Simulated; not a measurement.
# Run report: CF3Si (charge +1), geometry relaxation

CF3Si, charge +1, computed with RKS PBE0-D4/def2-TZVP.

Figures and captions count atoms from 1; the log counts them from 0 in places.

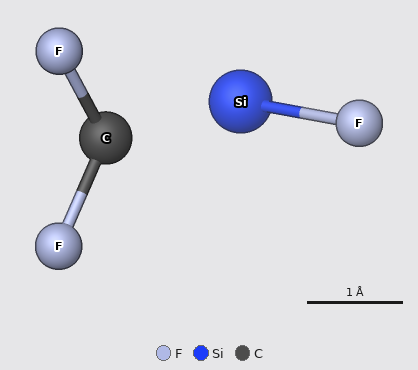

Fig. 1: The starting structure (ball-and-stick view, seen at a tilt).

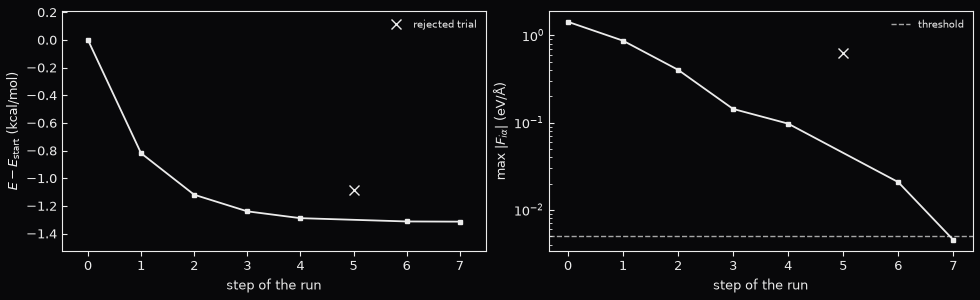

Fig. 2: Progress of the relaxation, step by step (the first geometry is step 0 here and step 1 in the log).

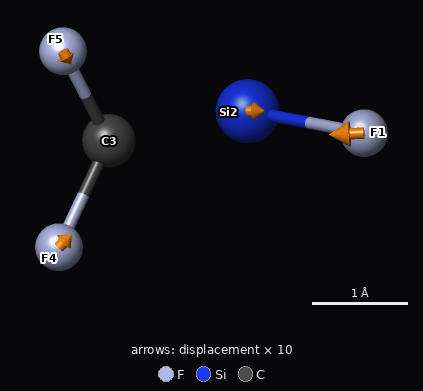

Fig. 3: The starting structure with the displacements as orange arrows, magnified 10 times (ball-and-stick view, seen at a tilt). The two geometries are laid on each other by the best rigid fit. Over 7 geometry steps the energy falls by 1.31 kcal/mol. Largest force component: 1.4 eV/Å at the start, 0.0045 eV/Å at the end. The line search rejected the trial step at point 5 (counted from 0) and went back. The largest move after the best rigid fit is that of F1, 0.038 Å. By element the largest moves are F 0.038 Å, Si 0.020 Å, C 0.005 Å. Distances before and after: F1–Si2 1.619 → 1.571 Å, C3–F4 1.270 → 1.254 Å. (Atoms are counted from 1 in the order of the input.)

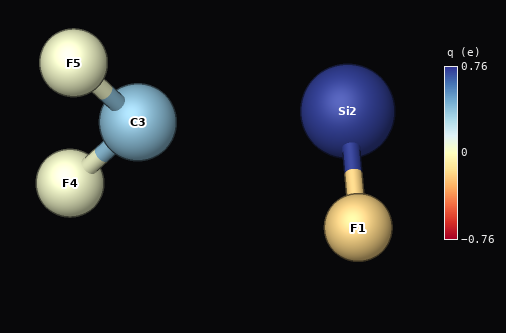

Fig. 4: Mulliken charges, as the colour of each atom (ball-and-stick view, seen at a tilt; atoms are numbered from 1 in the order of the input). By element: F −0.18 to +0.04, Si +0.73 and C +0.38 e.

The input and output of the run follow.

The input
```yaml
crystal:
  periodic: [false, false, false]
  atoms:
    - {symbol: F, position_ang: [-1.241631, -0.658834, 1.547770]}
    - {symbol: Si, position_ang: [0.198431, -1.233711, 1.082699]}
    - {symbol: C, position_ang: [0.293829, 0.317514, -0.526919]}
    - {symbol: F, position_ang: [-0.101185, 0.125191, -1.718184]}
    - {symbol: F, position_ang: [0.850555, 1.449841, -0.385366]}
basis:
  gaussian: {orbitals: def2-TZVP}
total_charge: 1
hamiltonian: {xc: pbe0, dispersion: d4}
relax: {f_tol: 0.005, max_steps: 200}
```

Launched with:
```bash
dft run in.yaml --threads 2 --pin off --events-out ev --progress --plain --max-ram 4352MiB
```

Output
```
Functional definition: PBE0
  name "PBE0"
  cite "Adamo & Barone, J. Chem. Phys. 110, 6158 (1999) doi:10.1063/1.478522"
  cite "Perdew, Burke & Ernzerhof, Phys. Rev. Lett. 77, 3865 (1996) doi:10.1103/PhysRevLett.77.3865"
  parent pbe
  parameter a = 0.25
  parameter kappa = 0.804
  parameter beta = 0.06672455060314922
  exchange = (1 - a)*pbe_x(kappa = kappa, mu = beta*pi^2/3) + a*exact_x
  correlation = pbe_c(beta = beta)
916 factors; their error is unknown
mean field evaluation 1: about -17038.0726 eV, gradient 8.2e1 eV
mean field evaluation 2: about -16995.7908 eV, gradient 1.8e2 eV
mean field evaluation 4: about -17047.4595 eV, gradient 1.1e1 eV
mean field evaluation 8: about -17047.6090 eV, gradient 1.4e-1 eV
mean field evaluation 16: about -17047.6781 eV, gradient 3.2e-4 eV
mean field -17047.67805822 eV, -626.4906133085 hartree, gradient 6.3e-5 eV, S^2 0.000000; 0 other end points of the search recorded, 0 dependent functions left out
the calculation of the forces begins
reference -17047.67807888 eV, -626.4906140677 hartree; 23, 23 occupied and 138, 138 virtual orbitals, 916 factors
relax step   1: F+E_penalty+E_count = -17047.74779301 eV  Δ(F+E_penalty+E_count) = +0.000e0 eV  max|allowed force component| = 1.432e0 eV/Å  Δτ_max = 0.0000 Å  (28 SCF iters, accepted)
these checks for a lower state are left out or cut short: starts, cluster_reference, orbital_swaps, neighbouring_geometries, increment
916 factors; their error is unknown
mean field -17047.71297704 eV, -626.4918965515 hartree, gradient 1.8e-5 eV, S^2 0.000000; 0 other end points of the search recorded, 0 dependent functions left out
the calculation of the forces begins
reference -17047.71299747 eV, -626.4918973023 hartree; 23, 23 occupied and 138, 138 virtual orbitals, 916 factors
relax step   2: F+E_penalty+E_count = -17047.78329116 eV  Δ(F+E_penalty+E_count) = -3.550e-2 eV  max|allowed force component| = 8.698e-1 eV/Å  Δτ_max = 0.0853 Å  (32 SCF iters, accepted)
these checks for a lower state are left out or cut short: starts, cluster_reference, orbital_swaps, neighbouring_geometries, increment
916 factors; their error is unknown
mean field evaluation 32: about -17047.7259 eV, gradient 1.5e-5 eV
mean field -17047.72587933 eV, -626.4923707018 hartree, gradient 1.5e-5 eV, S^2 0.000000; 0 other end points of the search recorded, 0 dependent functions left out
the calculation of the forces begins
reference -17047.72589974 eV, -626.4923714518 hartree; 23, 23 occupied and 138, 138 virtual orbitals, 916 factors
relax step   3: F+E_penalty+E_count = -17047.79630325 eV  Δ(F+E_penalty+E_count) = -1.301e-2 eV  max|allowed force component| = 4.034e-1 eV/Å  Δτ_max = 0.0188 Å  (32 SCF iters, accepted)
these checks for a lower state are left out or cut short: starts, cluster_reference, orbital_swaps, neighbouring_geometries, increment
916 factors; their error is unknown
mean field -17047.73123412 eV, -626.4925674865 hartree, gradient 1.4e-5 eV, S^2 0.000000; 0 other end points of the search recorded, 0 dependent functions left out
the calculation of the forces begins
reference -17047.73125457 eV, -626.4925682380 hartree; 23, 23 occupied and 138, 138 virtual orbitals, 916 factors
relax step   4: F+E_penalty+E_count = -17047.80151065 eV  Δ(F+E_penalty+E_count) = -5.207e-3 eV  max|allowed force component| = 1.435e-1 eV/Å  Δτ_max = 0.0245 Å  (31 SCF iters, accepted)
these checks for a lower state are left out or cut short: starts, cluster_reference, orbital_swaps, neighbouring_geometries, increment
916 factors; their error is unknown
mean field -17047.73349852 eV, -626.4926507017 hartree, gradient 1.5e-5 eV, S^2 0.000000; 0 other end points of the search recorded, 0 dependent functions left out
the calculation of the forces begins
reference -17047.73351905 eV, -626.4926514562 hartree; 23, 23 occupied and 138, 138 virtual orbitals, 916 factors
relax step   5: F+E_penalty+E_count = -17047.80365054 eV  Δ(F+E_penalty+E_count) = -2.140e-3 eV  max|allowed force component| = 9.737e-2 eV/Å  Δτ_max = 0.0218 Å  (31 SCF iters, accepted)
these checks for a lower state are left out or cut short: starts, cluster_reference, orbital_swaps, neighbouring_geometries, increment
916 factors; their error is unknown
mean field -17047.72453537 eV, -626.4923213120 hartree, gradient 2.4e-5 eV, S^2 0.000000; 0 other end points of the search recorded, 0 dependent functions left out
the calculation of the forces begins
reference -17047.72455601 eV, -626.4923220706 hartree; 23, 23 occupied and 138, 138 virtual orbitals, 916 factors
relax step   6: F+E_penalty+E_count = -17047.79477304 eV  Δ(F+E_penalty+E_count) = +8.878e-3 eV  max|allowed force component| = 6.359e-1 eV/Å  Δτ_max = 0.0311 Å  (30 SCF iters, rejected (line search))
these checks for a lower state are left out or cut short: starts, cluster_reference, orbital_swaps, neighbouring_geometries, increment
916 factors; their error is unknown
mean field -17047.73458719 eV, -626.4926907098 hartree, gradient 1.5e-5 eV, S^2 0.000000; 0 other end points of the search recorded, 0 dependent functions left out
the calculation of the forces begins
reference -17047.73460778 eV, -626.4926914665 hartree; 23, 23 occupied and 138, 138 virtual orbitals, 916 factors
relax step   7: F+E_penalty+E_count = -17047.80468536 eV  Δ(F+E_penalty+E_count) = -1.035e-3 eV  max|allowed force component| = 2.081e-2 eV/Å  Δτ_max = 0.0155 Å  (31 SCF iters, accepted)
these checks for a lower state are left out or cut short: starts, cluster_reference, orbital_swaps, neighbouring_geometries, increment
916 factors; their error is unknown
mean field evaluation 64: about -17047.7347 eV, gradient 5.0e-5 eV
mean field -17047.73466812 eV, -626.4926936839 hartree, gradient 1.4e-5 eV, S^2 0.000000; 0 other end points of the search recorded, 0 dependent functions left out
the calculation of the forces begins
reference -17047.73468873 eV, -626.4926944413 hartree; 23, 23 occupied and 138, 138 virtual orbitals, 916 factors
relax step   8: F+E_penalty+E_count = -17047.80474554 eV  Δ(F+E_penalty+E_count) = -6.017e-5 eV  max|allowed force component| = 4.534e-3 eV/Å  Δτ_max = 0.0056 Å  (32 SCF iters, accepted)
916 factors; their error is unknown
mean field -17047.73466812 eV, -626.4926936839 hartree, gradient 1.4e-5 eV, S^2 0.000000; 1 other end points of the search recorded, 0 dependent functions left out
the calculation of the forces begins
reference -17047.73468873 eV, -626.4926944413 hartree; 23, 23 occupied and 138, 138 virtual orbitals, 916 factors
Total energy: -17047.80476615 eV, -626.4952697388 hartree
Atom 0 at    -1.215045    -0.655863     1.521096 Å, force    -0.001691     0.000735     0.000561 eV/Å
Atom 1 at     0.182939    -1.230014     1.093590 Å, force     0.001262    -0.004534     0.003625 eV/Å
Atom 2 at     0.298106     0.314802    -0.526254 Å, force     0.001303     0.003755    -0.003344 eV/Å
Atom 3 at    -0.104317     0.132611    -1.700273 Å, force     0.001618     0.003007     0.002058 eV/Å
Atom 4 at     0.838316     1.438466    -0.388160 Å, force    -0.002491    -0.002963    -0.002901 eV/Å
Dipole moment:     0.356036    -0.316921     0.061052 e Å
```

Trajectory as extended XYZ (Å, eV, eV/Å), 8 frames, from step=1 to step=8
```
5
Properties=species:S:1:pos:R:3:forces:R:3 step=1 energy=-17047.74779
F    -1.2416   -0.6588    1.5478    1.4315  -0.5292  -0.5044
Si    0.1984   -1.2337    1.0827   -1.4006   0.5469   0.4647
C     0.2938    0.3175   -0.5269    0.1018   0.5704  -0.6388
F    -0.1012    0.1252   -1.7182    0.3326   0.2615   0.8979
F     0.8506    1.4498   -0.3854   -0.4653  -0.8496  -0.2194
5
Properties=species:S:1:pos:R:3:forces:R:3 step=2 energy=-17047.78329
F    -1.2129   -0.6133    1.4817    0.8688  -0.4059  -0.2218
Si    0.2055   -1.2496    1.0936   -0.8698   0.4035   0.2252
C     0.3221    0.2909   -0.5206   -0.0266   0.3829  -0.3620
F    -0.1288    0.1300   -1.6875    0.1835   0.0460   0.4170
F     0.8141    1.4420   -0.3672   -0.1558  -0.4265  -0.0583
5
Properties=species:S:1:pos:R:3:forces:R:3 step=3 energy=-17047.79630
F    -1.2004   -0.6125    1.4718    0.3084  -0.2314   0.0080
Si    0.2013   -1.2481    1.0953   -0.4034   0.2502   0.0416
C     0.3054    0.2954   -0.5132    0.1456   0.0877  -0.1932
F    -0.1210    0.1318   -1.6818   -0.0580  -0.0988   0.0263
F     0.8146    1.4334   -0.3720    0.0074  -0.0078   0.1172
5
Properties=species:S:1:pos:R:3:forces:R:3 step=4 energy=-17047.80151
F    -1.2049   -0.6280    1.4903    0.0850  -0.0508  -0.0107
Si    0.1918   -1.2383    1.0925   -0.0850   0.0050   0.0563
C     0.3148    0.2960   -0.5205   -0.0468   0.1097  -0.0772
F    -0.1180    0.1353   -1.6851   -0.0568  -0.1435  -0.0960
F     0.8163    1.4350   -0.3772    0.1035   0.0798   0.1276
5
Properties=species:S:1:pos:R:3:forces:R:3 step=5 energy=-17047.80365
F    -1.2098   -0.6412    1.5069    0.0545  -0.0277  -0.0117
Si    0.1872   -1.2338    1.0913   -0.0528  -0.0074   0.0453
C     0.3058    0.3044   -0.5225   -0.0223   0.0974  -0.0819
F    -0.1097    0.1342   -1.6930   -0.0328  -0.0913  -0.0359
F     0.8264    1.4364   -0.3827    0.0535   0.0289   0.0843
5
Properties=species:S:1:pos:R:3:forces:R:3 step=6 energy=-17047.79477 accepted=F
F    -1.2118   -0.6536    1.5190   -0.0339  -0.0205   0.0447
Si    0.1852   -1.2237    1.0838   -0.0175   0.0652  -0.0520
C     0.2857    0.3269   -0.5299    0.0212  -0.6359   0.6185
F    -0.1031    0.1175   -1.6977   -0.0072   0.2648  -0.3373
F     0.8440    1.4329   -0.3752    0.0375   0.3264  -0.2739
5
Properties=species:S:1:pos:R:3:forces:R:3 step=7 energy=-17047.80468
F    -1.2136   -0.6521    1.5172    0.0116  -0.0069  -0.0013
Si    0.1842   -1.2308    1.0928   -0.0128  -0.0044   0.0136
C     0.2998    0.3123   -0.5252   -0.0022   0.0208  -0.0184
F    -0.1058    0.1327   -1.6983   -0.0054  -0.0146  -0.0072
F     0.8355    1.4378   -0.3865    0.0089   0.0051   0.0132
5
Properties=species:S:1:pos:R:3:forces:R:3 step=8 energy=-17047.80475
F    -1.2150   -0.6559    1.5211   -0.0017   0.0007   0.0006
Si    0.1829   -1.2300    1.0936    0.0013  -0.0045   0.0036
C     0.2981    0.3148   -0.5263    0.0013   0.0038  -0.0033
F    -0.1043    0.1326   -1.7003    0.0016   0.0030   0.0021
F     0.8383    1.4385   -0.3882   -0.0025  -0.0030  -0.0029
```

Results in brief

- outcome: converged
- total energy: −17047.8048 eV
- mean-field energy: −17047.7347 eV
- dispersion energy: −0.0701 eV
- SCF solution under orbital rotations: stable
- largest force (length of the vector) at the end: 0.006 eV/Å
- hardware: 2 threads of Intel Xeon @ 2.50GHz, 31 GiB of memory available, shared host
- wall time: 24 s (CPU time 45 s)
- peak memory: 0.33 GiB
